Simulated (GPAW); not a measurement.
MgSe (F-43m), treated twice.

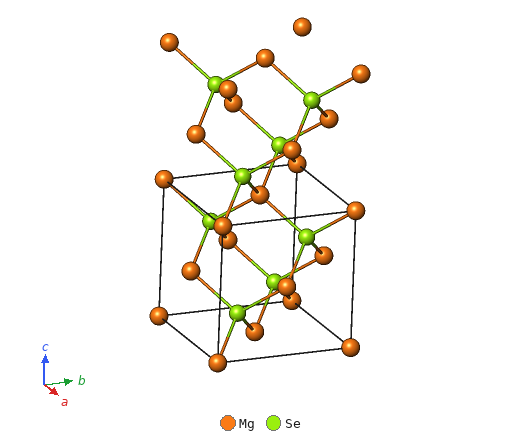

The structure (magnesium orange, selenium green). Bonds to atoms that aren't drawn are left out. 1×1×2 conventional cells are drawn. Some periodic images of atoms are drawn too.

```
Mg Se
1.0
     0.00000    2.96893    2.96893
     2.96893    0.00000    2.96893
     2.96893    2.96893    0.00000
Mg Se
1 1
Direct
  0.00000 0.00000 0.00000
  0.25000 0.25000 0.25000
```

The cell and positions are those that the Materials Project relaxed with its own functionals (PBE, PBE+U or r2SCAN), kept fixed. This is not the form that MgSe usually takes at ambient conditions.

The first (GPAW, G0W0 on LDA, PAW, 4×4×4 mesh, 218 bands, screening to 150 eV, Godby-Needs plasmon pole) moved the gap on the mesh from 2.41 eV to 4.01 eV.

**Question.** What gap does the second give (GPAW, one-shot HSE06 on LDA, PAW, 4×4×4 mesh, static)?

3.54 eV, that is −0.47 eV from the first. A hybrid holds a fixed share of exchange, and no screening is computed.

The 4×4×4 mesh is coarse for this cell, which bears on the long-range parts of exchange and screening.

Wall times in the study that this comes from, which may hold more runs than are used here (GPAW, MgSe, 2 atoms, cutoff 450 eV), all on 4 MPI ranks of Arm Neoverse V2, shared host:

| run | level | k-mesh | bands | screening cutoff | frequencies | wall time |
| --- | --- | --- | --- | --- | --- | --- |
| SCF | LDA | 8×8×8 | – | – | – | 4.3 s |
| states at fixed density | LDA | 4×4×4 | 479 | – | – | 6.2 s |
| G0W0 | LDA | 4×4×4 | 218 | 150 eV | plasmon pole | 39 s |
| hybrid levels | HSE06 on LDA | 4×4×4 | – | – | – | 2.4 s |

Each time is that of one step. Some steps read the files of earlier runs, which need not all be listed here.

[Paths, hosts, dates, memory and timing lines, banners, echoed tables and standing remarks are left out of the program output.]

[Logs are printed without paths, hosts, clocks, repeated set-up lines and the standing remarks that a program may print on its own settings, such as how far it seeks lower states.]

[Runs of the session that timed out or met a known fault of the program may be left out.]

[Hosts, paths, dates, database ids (printed as entryN), source tags and the programs' standing remarks are cut or masked in the printed files.]
